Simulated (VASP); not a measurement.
# ZrSe₂: electron bands

ZrSe₂ in the trigonal space group P3̄m1, a = 3.766 Å and c = 6.150 Å. The bands below were calculated in VASP with the PBE functional (a plane-wave cutoff of 350 eV and 6 × 6 × 4 k-points). Dots are the computed points. Zero is the top of the valence band.

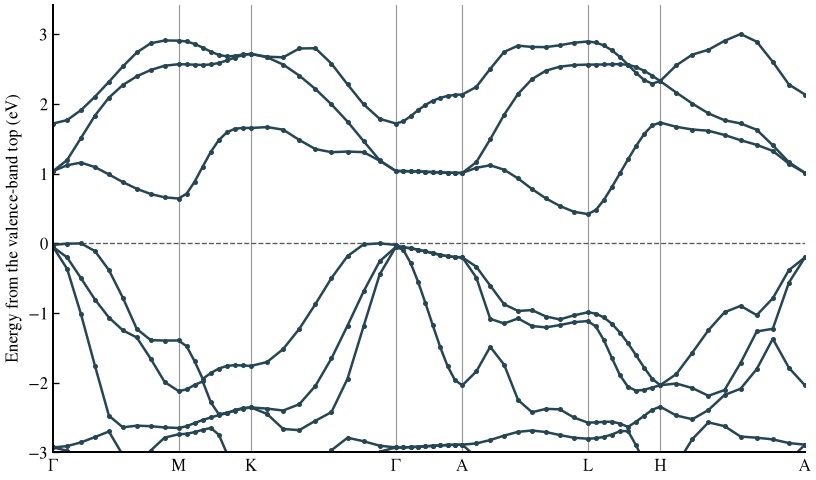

Along this path the valence-band top lies between Γ and K (about 11 % of the way from Γ) and the conduction-band bottom at L. The gap between them is 0.42 eV and indirect; the smallest vertical gap is 1.06 eV, at Γ. Another maximum, between Γ and M (about 22 % of the way from Γ), lies only 1 meV lower. Gaps from PBE tend to fall short of measured ones, often by a third or more. Spin–orbit coupling isn't included.

| point | highest filled (eV) | lowest empty (eV) | difference (eV) |
| --- | --- | --- | --- |
| Γ | −0.02 | 1.04 | 1.06 |
| M | −1.39 | 0.64 | 2.04 |
| K | −1.76 | 1.66 | 3.41 |
| A | −0.20 | 1.01 | 1.21 |
| L | −0.99 | 0.42 | 1.41 |
| H | −2.03 | 1.73 | 3.77 |

Run time: 23 s on 4 MPI ranks of AMD EPYC 7R43 (Zen 3), shared host (VASP, SCF and bands, PBE, ZrSe2, 3 atoms, k-mesh 6×6×4, cutoff 350 eV).
